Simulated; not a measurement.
# MoSe2/WSe2: short-period superlattices

Wanted: band edges and complex bands along the stacking of MoSe2/WSe2. The crystals are MoSe2 2H layers and WSe2 2H layers, on a common net of side 3.3 Å (+0.0 % and +0.0 % against typed lattice constants near PBE's). Layer spacings come from each crystal relaxed along the normal on that net, and the joins take the mean spacing. The stacks are then relaxed. The first steps treat the bulk crystals alone.

Calculated with an electronic-structure code; PBE+D3(BJ) DFT, plane waves, PAW files, in the first sound run; inputs show where later runs differ.

Experimental background.

“Raman Scattering with infrared excitation resonant with MoSe2 indirect band gap” (2022, arxiv:2208.02505) reports for MoSe2, 2H, by FTIR transmission, Tauc procedure (commercial single crystal, 300 K): band gap (indirect gap from Tauc analysis of absorbance) 1.16 ± 0.02 eV [Tauc extrapolation of absorbance; indirect phonon-assisted edge, differs from the PL …].

**1. Starting point**

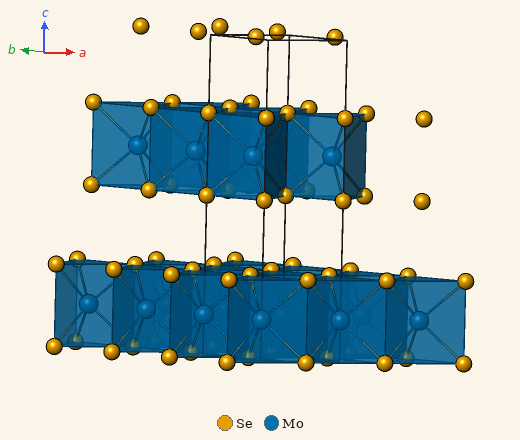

The cell as given, from a free direction (selenium orange, molybdenum blue). 2×3×1 cells are drawn. Bonds to atoms that aren't drawn are left out. Some periodic images of atoms are drawn too.

**2. Relaxing along the normal, crystal MoSe2 2H layers**

The crystal is held to the common net and relaxed along the normal.

File input.yaml:

```yaml
crystal:
  lattice:
    - [3.3, 0.0, 0.0]
    - [-1.65, 2.8578838325, 0.0]
    - [0.0, 0.0, 13.0]
  atoms:
    - { symbol: Se, position: [0.3333333333, 0.6666666667, 0.0] }
    - { symbol: Mo, position: [0.0, 0.0, 0.1284615385] }
    - { symbol: Se, position: [0.3333333333, 0.6666666667, 0.2569230769] }
    - { symbol: Se, position: [0.0, 0.0, 0.5] }
    - { symbol: Mo, position: [0.3333333333, 0.6666666667, 0.6284615385] }
    - { symbol: Se, position: [0.0, 0.0, 0.7569230769] }
kpoints:
  mp_grid: { grid: [8, 8, 2] }
scf:
  occupations: { method: fixed }
  max_iter: 120
hamiltonian:
  xc: pbe
  dispersion: d3bj
output: {}
relax:
  f_tol: 0.01
  max_steps: 40
  cell: { fix: [a, b, angles] }
```

The run is started by

```console
$ dft run input.yaml --threads 8 --pin off --max-ram 20480MiB --backend cpu --events-out ev --progress --plain --runs-dir out
```

Numbers of over 12 decimals in the logs are rounded to 6 here.

Log:

```text
Engine: dft, aarch64-unknown-linux-gnu
Pseudopotentials: kind: paw
Pseudopotential: Se, paw, valence charge 16, recommended cutoff 420 eV (normal), Se.paw
Pseudopotential: Mo, paw, valence charge 14, recommended cutoff 420 eV (normal), Mo.paw
Functional definition: PBE
  parameter kappa = 0.804
  parameter beta = 0.066725
  exchange = pbe_x(kappa = kappa, mu = beta*pi^2/3)
  correlation = pbe_c(beta = beta)
Crystal: 6 atoms, lattice volume = 122.603 Å³
Basis set: ecut = 420 eV, 2443 PW (Γ), exchange–correlation on 48×48×180 points (8 copies of the dense FFT grid, shifted against one another)
Bands: 56, of which v1, the nominal top of the filled ones, is band 46 counted from 1 (45 counted from 0)
Symmetry: 24 space group operations
Space group: P63/mmc (ITA 194), of the structure as read, at distance tolerance 5.0e-5 Å
k-points: 20 of 128
Non-local potential: Se, projectors of the file, l = 0: 2, l = 1: 2, l = 2: 3, l = 3: 1
Non-local potential: Mo, projectors of the file, l = 0: 3, l = 1: 2, l = 2: 2, l = 3: 1
PAW form: soft (Blöchl's): semilocal exchange-correlation on the pseudo side does not see the compensation charge
PAW one-centre angular grid: Se, 590 points (default); XC on 64 Gauss nodes
PAW one-centre angular grid: Mo, 590 points (default); XC on 64 Gauss nodes
Initial density: superposition of atomic densities (neutral atoms: chi_scale 0, normalization atom), corrected by the library's trained network
Initial wavefunctions: pseudopotential atomic-orbital guess
Functional: x = pbe(κ = 0.804, μ = 0.219515), c = pbe(β = 0.066725)
SCF iter   1: F=—  HF=-31795.140598 eV  |F-HF|=—  |Δ(HF+E_count)|=         —  Δρ=4.89e-3  dr2=1.21e-2  ethr=1.77e-3  ⟨swp⟩=4.9  Hψ=3348  notcnv=0  defer=129
preconditioner: auto → Resta (q_TF=auto, 2.601 Å⁻¹)  ε∞=6.5  [insulator: Δε(μ)=0.944 eV  Ē_g=8.558 eV  n_scr=40 (ndim 8)  ℏωp=20.1 eV  f_vac=0.044  ε∞_Penn≈6.5]
SCF iter   2: F=—  HF=-31795.149578 eV  |F-HF|=—  |Δ(HF+E_count)|=   8.98e-3  Δρ=2.80e-3  dr2=3.16e-3  ethr=1.31e-5  ⟨swp⟩=2.0  Hψ=1682  notcnv=0  defer=158
SCF iter   3: F=—  HF=-31795.152517 eV  |F-HF|=—  |Δ(HF+E_count)|=   2.94e-3  Δρ=1.44e-3  dr2=1.00e-3  ethr=3.43e-6  ⟨swp⟩=2.0  Hψ=1429  notcnv=0  defer=118
automatic band count: iteration 3 solves 54 bands in place of 56: the levels show a gap, and the empty bands left out lie too high to hold charge; the band table lists the bands solved (type scf.n_extra_bands for more)
SCF iter   4: F=—  HF=-31795.153600 eV  |F-HF|=—  |Δ(HF+E_count)|=   1.08e-3  Δρ=9.48e-5  dr2=7.13e-6  ethr=1.09e-6  ⟨swp⟩=2.0  Hψ=1466  notcnv=0  defer=118
SCF iter   5: F=—  HF=-31795.153542 eV  |F-HF|=—  |Δ(HF+E_count)|=   5.83e-5  Δρ=3.92e-5  dr2=1.86e-6  ethr=7.75e-9  ⟨swp⟩=2.0  Hψ=1964  notcnv=0
SCF iter   6: F=—  HF=-31795.153543 eV  |F-HF|=—  |Δ(HF+E_count)|=   1.04e-6  Δρ=1.17e-5  dr2=2.79e-7  ethr=2.02e-9  ⟨swp⟩=2.0  Hψ=1960  notcnv=0
SCF iter   7: F=-31795.153543 eV  HF=-31795.153543 eV  |F-HF|=1.67e-8  |Δ(HF+E_count)|=   1.24e-7  Δρ=4.70e-6  dr2=4.93e-8  ethr=1.09e-10  ⟨swp⟩=4.0  Hψ=3719  notcnv=0
SCF 1 converged in 7 iterations: F = -31795.153543 eV  dr2 = 4.93e-8
  greatest PAW one-centre occupation: 1.000 electrons in one spin orbital (limit 2), on the Se atom at site 5 (counted from 0), in its partial waves of l = 2
relax step   1: F+E_penalty+E_count = -31795.15354336 eV  Δ(F+E_penalty+E_count) = +0.000e0 eV  max|allowed force component| = 4.818e-3 eV/Å  Δτ_max = 0.0000 Å  P = -1.565 GPa  Ω = 122.603 Å³  fix = [a, b, alpha, beta, gamma]  reactions: a -1.720, b -1.720 GPa  (7 SCF iters, dr2 threshold 1.00e-7 eV, accepted)
Crystal: 6 atoms, lattice volume = 118.191 Å³
Basis set: ecut = 420 eV, 2345 PW (Γ), exchange–correlation on 48×48×180 points (8 copies of the dense FFT grid, shifted against one another)
Initial density: handed on by an earlier stage of this run
Initial wavefunctions: those handed on with the density
iter 1 solved again at ethr=2.65e-5 eV; its pass at ethr=3.10e-3 eV (dr2=2.44e-2 eV) is discarded
SCF iter   1: F=—  HF=-31795.167467 eV  |F-HF|=—  |Δ(HF+E_count)|=         —  Δρ=4.79e-3  dr2=2.46e-2  ethr=2.65e-5  ⟨swp⟩=1.4  Hψ=4967  notcnv=0  defer=93
automatic band count: iteration 1 solves 54 bands in place of 56: the levels show a gap, and the empty bands left out lie too high to hold charge; the band table lists the bands solved (type scf.n_extra_bands for more)
preconditioner: auto → Resta (q_TF=auto, 2.617 Å⁻¹)  ε∞=7.9  [insulator: Δε(μ)=0.737 eV  Ē_g=7.786 eV  n_scr=40 (ndim 8)  ℏωp=20.5 eV  f_vac=0.023  ε∞_Penn≈7.9]
SCF iter   2: F=—  HF=-31795.162484 eV  |F-HF|=—  |Δ(HF+E_count)|=   4.98e-3  Δρ=2.61e-3  dr2=7.47e-3  ethr=2.65e-5  ⟨swp⟩=2.5  Hψ=1404  notcnv=0  defer=118
SCF iter   3: F=—  HF=-31795.161207 eV  |F-HF|=—  |Δ(HF+E_count)|=   1.28e-3  Δρ=5.38e-4  dr2=5.60e-4  ethr=8.12e-6  ⟨swp⟩=3.4  Hψ=1859  notcnv=0  defer=118
SCF iter   4: F=—  HF=-31795.161263 eV  |F-HF|=—  |Δ(HF+E_count)|=   5.59e-5  Δρ=4.05e-4  dr2=3.70e-4  ethr=6.08e-7  ⟨swp⟩=2.0  Hψ=1943  notcnv=0  defer=104
SCF iter   5: F=—  HF=-31795.161252 eV  |F-HF|=—  |Δ(HF+E_count)|=   1.11e-5  Δρ=9.96e-5  dr2=2.92e-5  ethr=4.02e-7  ⟨swp⟩=2.0  Hψ=1226  notcnv=0  defer=79
SCF iter   6: F=—  HF=-31795.161253 eV  |F-HF|=—  |Δ(HF+E_count)|=   1.47e-6  Δρ=5.50e-5  dr2=6.75e-6  ethr=3.17e-8  ⟨swp⟩=2.0  Hψ=1903  notcnv=0  defer=83
SCF iter   7: F=-31795.161261 eV  HF=-31795.161260 eV  |F-HF|=4.70e-7  |Δ(HF+E_count)|=   6.89e-6  Δρ=1.34e-5  dr2=2.55e-7  ethr=6.52e-10  ⟨swp⟩=3.1  Hψ=4344  notcnv=0
SCF 2 converged in 7 iterations: F = -31795.161261 eV  dr2 = 2.55e-7
relax step   2: F+E_penalty+E_count = -31795.16126051 eV  Δ(F+E_penalty+E_count) = -7.717e-3 eV  max|allowed force component| = 5.894e-2 eV/Å  Δτ_max = 0.0587 Å  P = -0.845 GPa  Ω = 118.191 Å³  energy of the carried Pulay correction = +6.188e-4 eV  fix = [a, b, alpha, beta, gamma]  reactions: a -1.504, b -1.504 GPa  (7 SCF iters, dr2 threshold 6.00e-7 eV, accepted)
Crystal: 6 atoms, lattice volume = 119.952 Å³
Basis set: ecut = 420 eV, 2347 PW (Γ), exchange–correlation on 48×48×180 points (8 copies of the dense FFT grid, shifted against one another)
iter 1 solved again at ethr=9.06e-6 eV; its pass at ethr=3.10e-3 eV (dr2=8.33e-3 eV) is discarded
SCF iter   1: F=—  HF=-31795.164502 eV  |F-HF|=—  |Δ(HF+E_count)|=         —  Δρ=2.71e-3  dr2=7.73e-3  ethr=9.06e-6  ⟨swp⟩=2.0  Hψ=4564  notcnv=0  defer=118
automatic band count: iteration 1 solves 54 bands in place of 56: the levels show a gap, and the empty bands left out lie too high to hold charge; the band table lists the bands solved (type scf.n_extra_bands for more)
preconditioner: auto → Resta (q_TF=auto, 2.610 Å⁻¹)  ε∞=7.8  [insulator: Δε(μ)=0.843 eV  Ē_g=7.793 eV  n_scr=40 (ndim 8)  ℏωp=20.3 eV  f_vac=0.037  ε∞_Penn≈7.8]
SCF iter   2: F=—  HF=-31795.162809 eV  |F-HF|=—  |Δ(HF+E_count)|=   1.69e-3  Δρ=1.44e-3  dr2=2.47e-3  ethr=8.40e-6  ⟨swp⟩=2.3  Hψ=1272  notcnv=0  defer=118
SCF iter   3: F=—  HF=-31795.162442 eV  |F-HF|=—  |Δ(HF+E_count)|=   3.67e-4  Δρ=4.41e-4  dr2=4.40e-4  ethr=2.68e-6  ⟨swp⟩=2.2  Hψ=1807  notcnv=0  defer=118
SCF iter   4: F=—  HF=-31795.162404 eV  |F-HF|=—  |Δ(HF+E_count)|=   3.82e-5  Δρ=2.12e-4  dr2=8.65e-5  ethr=4.79e-7  ⟨swp⟩=2.0  Hψ=1223  notcnv=0  defer=55
SCF iter   5: F=—  HF=-31795.162417 eV  |F-HF|=—  |Δ(HF+E_count)|=   1.27e-5  Δρ=6.30e-5  dr2=1.29e-5  ethr=9.40e-8  ⟨swp⟩=2.0  Hψ=1881  notcnv=0  defer=59
SCF iter   6: F=—  HF=-31795.162417 eV  |F-HF|=—  |Δ(HF+E_count)|=   3.45e-7  Δρ=3.16e-5  dr2=3.22e-6  ethr=1.40e-8  ⟨swp⟩=2.0  Hψ=1911  notcnv=0  defer=54
SCF iter   7: F=-31795.162419 eV  HF=-31795.162419 eV  |F-HF|=2.40e-10  |Δ(HF+E_count)|=   1.62e-6  Δρ=1.28e-5  dr2=2.52e-7  ethr=6.04e-10  ⟨swp⟩=3.0  Hψ=3907  notcnv=0
SCF 3 converged in 7 iterations: F = -31795.162419 eV  dr2 = 2.52e-7
  greatest PAW one-centre occupation: 1.000 electrons in one spin orbital (limit 2), on the Se atom at site 3 (counted from 0), in its partial waves of l = 2
relax step   3: F+E_penalty+E_count = -31795.16241884 eV  Δ(F+E_penalty+E_count) = -1.158e-3 eV  max|allowed force component| = 1.671e-1 eV/Å  Δτ_max = 0.0354 Å  P = -0.294 GPa  Ω = 119.952 Å³  energy of the carried Pulay correction = +3.693e-4 eV  fix = [a, b, alpha, beta, gamma]  reactions: a -1.040, b -1.040 GPa  (7 SCF iters, dr2 threshold 5.56e-7 eV, accepted)
[...]
relax step   4: F+E_penalty+E_count = -31795.16570841 eV  Δ(F+E_penalty+E_count) = -3.290e-3 eV  max|allowed force component| = 2.658e-3 eV/Å  Δτ_max = 0.0123 Å  P = -1.024 GPa  Ω = 119.769 Å³  energy of the carried Pulay correction = +3.951e-4 eV  fix = [a, b, alpha, beta, gamma]  reactions: a -1.516, b -1.516 GPa  (6 SCF iters, dr2 threshold 6.00e-7 eV, accepted)
Initial wavefunctions: pseudopotential atomic-orbital guess (no wavefunctions were taken with the density)
iter 1 solved again at ethr=7.90e-8 eV; its pass at ethr=3.10e-3 eV (dr2=7.27e-5 eV) is discarded
SCF iter   1: F=—  HF=-31795.165318 eV  |F-HF|=—  |Δ(HF+E_count)|=         —  Δρ=4.08e-5  dr2=4.34e-7  ethr=7.90e-8  ⟨swp⟩=3.8  Hψ=6208  notcnv=0  defer=158
preconditioner: auto → Resta (q_TF=auto, 2.611 Å⁻¹)  ε∞=6.6  [insulator: Δε(μ)=0.820 eV  Ē_g=8.586 eV  n_scr=40 (ndim 8)  ℏωp=20.4 eV  f_vac=0.031  ε∞_Penn≈6.6]
SCF iter   2: F=—  HF=-31795.165312 eV  |F-HF|=—  |Δ(HF+E_count)|=   5.42e-6  Δρ=2.16e-5  dr2=1.37e-7  ethr=4.72e-10  ⟨swp⟩=2.0  Hψ=1959  notcnv=0  defer=80
SCF iter   3: F=—  HF=-31795.165312 eV  |F-HF|=—  |Δ(HF+E_count)|=   1.09e-7  Δρ=4.81e-6  dr2=2.98e-8  ethr=1.49e-10  ⟨swp⟩=2.0  Hψ=1989  notcnv=0  defer=80
SCF iter   4: F=—  HF=-31795.165312 eV  |F-HF|=—  |Δ(HF+E_count)|=   1.86e-8  Δρ=1.99e-6  dr2=7.58e-9  ethr=3.24e-11  ⟨swp⟩=2.0  Hψ=1380  notcnv=0  defer=80
SCF iter   5: F=—  HF=-31795.165312 eV  |F-HF|=—  |Δ(HF+E_count)|=   3.78e-9  Δρ=1.21e-6  dr2=3.95e-9  ethr=8.24e-12  ⟨swp⟩=2.0  Hψ=1466  notcnv=0  defer=80
SCF iter   6: F=—  HF=-31795.165312 eV  |F-HF|=—  |Δ(HF+E_count)|=  5.09e-10  Δρ=3.37e-7  dr2=2.61e-10  ethr=4.29e-12  ⟨swp⟩=2.2  Hψ=1586  notcnv=0  defer=80
SCF iter   7: F=-31795.165312 eV  HF=-31795.165312 eV  |F-HF|=1.09e-11  |Δ(HF+E_count)|=  1.96e-10  Δρ=6.55e-8  dr2=1.01e-11  ethr=1.00e-12  ⟨swp⟩=4.1  Hψ=3776  notcnv=0
SCF 5 converged in 7 iterations: F = -31795.165312 eV  dr2 = 1.01e-11
relax step   5: F+E_penalty+E_count = -31795.16531247 eV  Δ(F+E_penalty+E_count) = +3.959e-4 eV  max|allowed force component| = 2.634e-3 eV/Å  Δτ_max = 0.0000 Å  P = -1.023 GPa  Ω = 119.769 Å³  fix = [a, b, alpha, beta, gamma]  reactions: a -1.514, b -1.514 GPa  stress off target by 3.98e-2 GPa on what of the cell is left free  SCF on the basis re-selected at this cell (its energy is not comparable with the rows above)  (7 SCF iters)
basis re-selected at this cell: Δ(F+E_penalty+E_count) = +3.959e-4 eV, ΔP = +0.001 GPa vs the last step (what re-selecting the basis moved, of the pressure what is left beyond the Pulay correction that the steps carried, after the strain that the cell walked since its last selection, with what the two solves' SCF thresholds leave and, on support functions, any second-order correction that the steps lacked; it is no m [...]
SCF converged after 7 iterations
Free energy (F): -31795.165312 eV
Harris-Foulkes:  -31795.165312 eV  (|F-HF|=1.09e-11)
Internal energy: -31795.165312 eV  (E = F + TS)
E sigma→0 (E₀):  -31795.165312 eV
Fermi energy:    12.698231 eV
--- Per-component energies (eV) ---
  E_band       = -1610.274382
  E_kinetic    = 1359.483012
  E_local      = -11524.092070  (includes V_loc(G=0)·N_el)
  E_nonlocal   = -2095.696325
  E_hartree    = 5458.497928
  E_xc         = -786.068694
  E_vxc        = -853.886628  (∫ρ·V_xc dr)
  E_paw        = -14048.342301  (= ΣΔE_a)
  E_vpaw       = 586.924185  (= ΣTr[D̂ρ^β])
  E_aug_tail   = -0.002247  (compensation charges beyond the density's cutoff)
  E_ewald      = -10156.101876
  E_disp       = -2.842738  (pairwise vdW)
  E_smearing   = -0.000000  (= −TS)
  E_closure    = -0.000000  (closes the sum)
  Σ components = -31795.165312   (vs F -31795.165312, Δ=0.00e0)
--- Forces (eV/Å), atoms counted from 1 ---
  atom   1  Se    -0.00000000    -0.00000000     0.00263366
  atom   2  Mo     0.00000000    -0.00000000     0.00000000
  atom   3  Se    -0.00000000    -0.00000000    -0.00263366
  atom   4  Se     0.00000000     0.00000000     0.00263366
  atom   5  Mo    -0.00000000     0.00000000    -0.00000000
  atom   6  Se     0.00000000     0.00000000    -0.00263366
  max |Σ_I F_I| component: 2.31e-18 eV/Å
--- Stress (GPa, compression-positive) ---
       -1.514372      -0.000000       0.000000
        0.000000      -1.514372      -0.000000
        0.000000      -0.000000      -0.039759
  P = ⅓ Tr σ = -1.0228 GPa (-10.228 kbar)
--- Relaxed structure (4 steps of the walk, 4 accepted, 1 SCFs on fresh bases) ---
  F+E_penalty+E_count = -31795.16531247 eV   max|allowed force component| = 2.634e-3 eV/Å   (the final SCF, on the basis selected at the relaxed cell)
  cell:  # Å, volume = 119.7689 Å³
    - [3.300000, 0, 0]
    - [-1.650000, 2.857884, 0]
    - [0, 0, 12.699464]
  atoms:
    - { symbol: Se, position: [0.333333, 0.666667, -0.00273412] }
    - { symbol: Mo, position: [9.251858539620026e-18, -5.0885221963063406e-17, 0.128462] }
    - { symbol: Se, position: [0.333333, 0.666667, 0.259657] }
    - { symbol: Se, position: [9.136792974346257e-18, -5.1115353093610945e-17, 0.497266] }
    - { symbol: Mo, position: [0.333333, 0.666667, 0.628462] }
    - { symbol: Se, position: [9.366924104893817e-18, -5.0655090832515823e-17, 0.759657] }
```

Elapsed: 8.7 s, on 8 threads of Arm Neoverse N1, shared host; peak memory 0.67 GiB.

Step by step:

| step | energy less that of the first step (eV) | largest force component (eV/Å) | pressure (GPa) | volume (Å³) |
| --- | --- | --- | --- | --- |
| 1 | 0.0000 | 0.0048 | -1.56 | 122.60 |
| 2 | -0.0077 | 0.0589 | -0.85 | 118.19 |
| 3 | -0.0089 | 0.1671 | -0.29 | 119.95 |
| 4 | -0.0122 | 0.0027 | -1.02 | 119.77 |
| 5* | -0.0118 | 0.0026 | -1.02 | 119.77 |

Relaxation steps marked * repeat the geometry before them on a plane-wave basis chosen anew for their cell, so energy and pressure can jump there.

The run keeps the 24 symmetry operations that it works with, so distortions that break them were not tested.

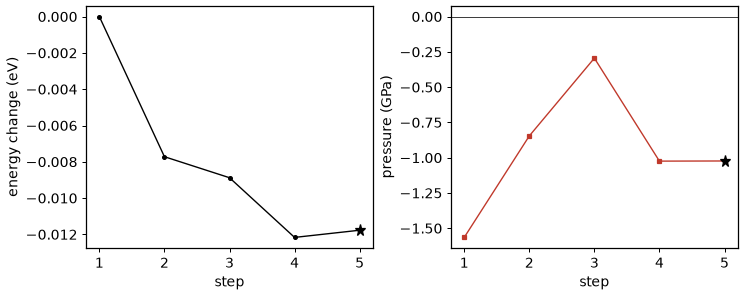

Energy and pressure along the relaxation. Stars mark steps on a basis chosen anew.

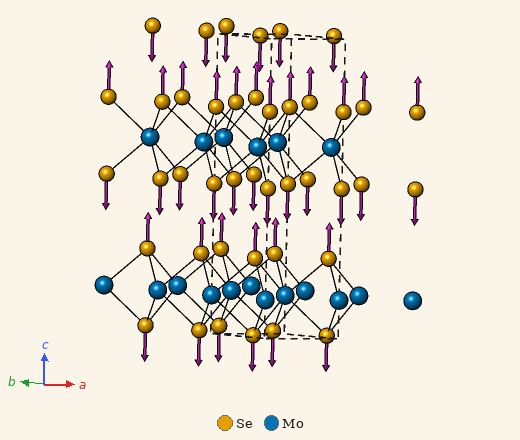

Displacements in the relaxation, exaggerated, measured against the changing cell; the longest in the cell stands for 0.03 Å. Bonds to atoms that aren't drawn are left out. 2×3×1 cells are drawn. Some periodic images of atoms are drawn too.

| conventional cell, symmetrised | before | after | change |
| --- | --- | --- | --- |
| a (Å) | 3.300 | 3.300 | +0.0 % |
| b (Å) | 3.300 | 3.300 | +0.0 % |
| c (Å) | 13.000 | 12.699 | -2.3 % |
| volume (Å³/atom) | 20.43 | 19.96 | -2.3 % |

The atoms that moved most (Å, as changes of fractional coordinates times the final cell):

| atom | dx | dy | dz | length |
| --- | --- | --- | --- | --- |
| Se3 | 0.000 | 0.000 | 0.035 | 0.035 |
| Se6 | 0.000 | 0.000 | 0.035 | 0.035 |
| Se1 | 0.000 | 0.000 | -0.035 | 0.035 |
| Se4 | 0.000 | 0.000 | -0.035 | 0.035 |

Final coordinates:

```xyz
6
Lattice="3.3000 0.0000 0.0000 -1.6500 2.8579 0.0000 0.0000 0.0000 12.6995" Properties=species:S:1:pos:R:3 pbc="T T T"
Se    0.0000    1.9053   -0.0347
Mo    0.0000    0.0000    1.6314
Se    0.0000    1.9053    3.2975
Se    0.0000    0.0000    6.3150
Mo    0.0000    1.9053    7.9811
Se    0.0000    0.0000    9.6472
```

This step gave:

| Property | Result |
| --- | --- |
| free energy | -31795.1653 eV |
| Fermi energy | 12.70 eV |
| pressure | -1.023 GPa |

The relaxation ends with a largest force component of 0.0026 eV/Å.

**3. Band edges, crystal MoSe2 2H layers**

This step: PBE DFT, plane waves, PAW files.

The band edges of this cell are searched, off the mesh as well.

File input.yaml:

```yaml
crystal:
  lattice:
    - [3.3, 0.0, 0.0]
    - [-1.65, 2.8578838325, 0.0]
    - [0.0, 0.0, 12.6994642873]
  atoms:
    - { symbol: Se, position: [0.3333333333, 0.6666666667, -0.0027341202] }
    - { symbol: Mo, position: [0.0, 0.0, 0.1284615385] }
    - { symbol: Se, position: [0.3333333333, 0.6666666667, 0.2596571972] }
    - { symbol: Se, position: [0.0, 0.0, 0.4972658798] }
    - { symbol: Mo, position: [0.3333333333, 0.6666666667, 0.6284615385] }
    - { symbol: Se, position: [0.0, 0.0, 0.7596571972] }
kpoints:
  mp_grid: { grid: [8, 8, 2] }
  band_path: { path: [VBM, CBM], npoints: 24 }
scf:
  occupations: { method: fixed }
  max_iter: 120
hamiltonian:
  xc: pbe
output:
  eigenvalues: true
checkpoint:
  write: MoSe2.run
  compress: false
  write_wavefunctions: false
```

Log:

```text
[...]
Crystal: 6 atoms, lattice volume = 119.769 Å³
Basis set: ecut = 420 eV, 2347 PW (Γ)
Bands: 56, of which v1, the nominal top of the filled ones, is band 46 counted from 1 (45 counted from 0)
Symmetry: 24 space group operations
[...]
k-points: 20 of 128
[...]
SCF iter   1: F=—  HF=-31792.310370 eV  |F-HF|=—  |Δ(HF+E_count)|=         —  Δρ=5.05e-3  dr2=1.74e-2  ethr=1.77e-3  ⟨swp⟩=4.8  Hψ=3401  notcnv=0  defer=125
[...]
SCF iter   7: F=-31792.322562 eV  HF=-31792.322562 eV  |F-HF|=1.91e-8  |Δ(HF+E_count)|=   1.38e-7  Δρ=3.99e-6  dr2=2.13e-8  ethr=1.09e-10  ⟨swp⟩=8.5  Hψ=3281  notcnv=0
SCF 1 converged in 7 iterations: F = -31792.322562 eV  dr2 = 2.13e-8
[...]
NSCF: frozen V_eff on 28 k-points
[...]
SCF converged after 7 iterations
Free energy (F): -31792.322562 eV
[...]
Internal energy: -31792.322562 eV  (E = F + TS)
E sigma→0 (E₀):  -31792.322562 eV
Fermi energy:    12.698199 eV
[...]
--- Band table (eV; the first three rows and the last of 20) ---
  k-point 0: bands = [... 42 lower, 11.1193, 11.5493, 12.0412, 12.6982, 15.0539, 15.0539, 15.1407, 15.1407, ... 6 higher]
  k-point 1: bands = [... 42 lower, 11.0875, 11.0875, 12.5458, 12.5458, 15.0713, 15.0713, 15.0713, 15.0713, ... 6 higher]
  k-point 2: bands = [... 42 lower, 11.0811, 11.5828, 12.0803, 12.2838, 14.5729, 14.6587, 14.8432, 14.8741, ... 6 higher]
  k-point 19: bands = [... 42 lower, 10.1716, 10.1716, 12.1094, 12.1094, 13.8807, 13.8807, 14.8182, 14.8182, ... 6 higher]
```

Run time: 8.3 s. Hardware: 8 threads; peak memory 0.62 GiB; 58 s of CPU time.

This step gave:

- free energy: -31792.3226 eV
- gap on the k-mesh: 0.8198 eV
- gap on path: 0.7221 eV, by band count; negative where bands overlap
- edge places on path: 0, 0.6991 1/A along the path

The electronic bands at the labelled points (eV, zero at the Fermi level (highest filled level under fixed occupations); v1 is the highest filled band, c1 the lowest empty one):

| point | v4 | v3 | v2 | v1 | c1 | c2 | c3 | c4 |
| --- | --- | --- | --- | --- | --- | --- | --- | --- |
| VBM | -1.58 | -1.15 | -0.66 | 0.00 | 2.36 | 2.36 | 2.44 | 2.44 |
| CBM | -1.58 | -1.54 | -1.19 | -1.14 | 0.72 | 1.63 | 1.63 | 1.66 |

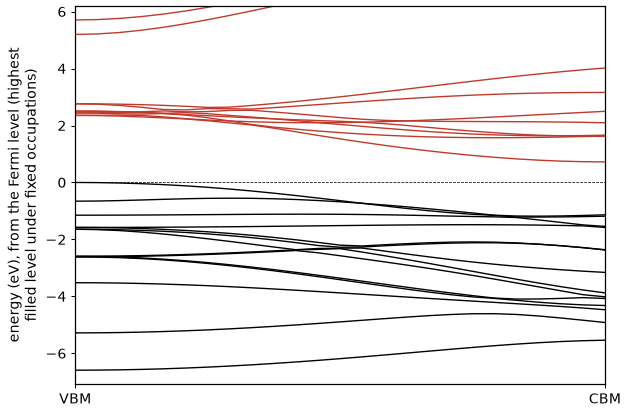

Electronic bands along the path; lines of filled and empty bands in two colours.

The searched edges give 0.722 eV, under the 0.820 eV of the mesh, which misses an edge.

[end of part 1 of 5]

[Logs are printed without paths, hosts, clocks, repeated set-up lines and the standing remarks that a program may print on its own settings, such as how far it seeks lower states.]

[Hosts, paths, dates, database ids (printed as entryN), source tags and the programs' standing remarks are cut or masked in the printed files.]
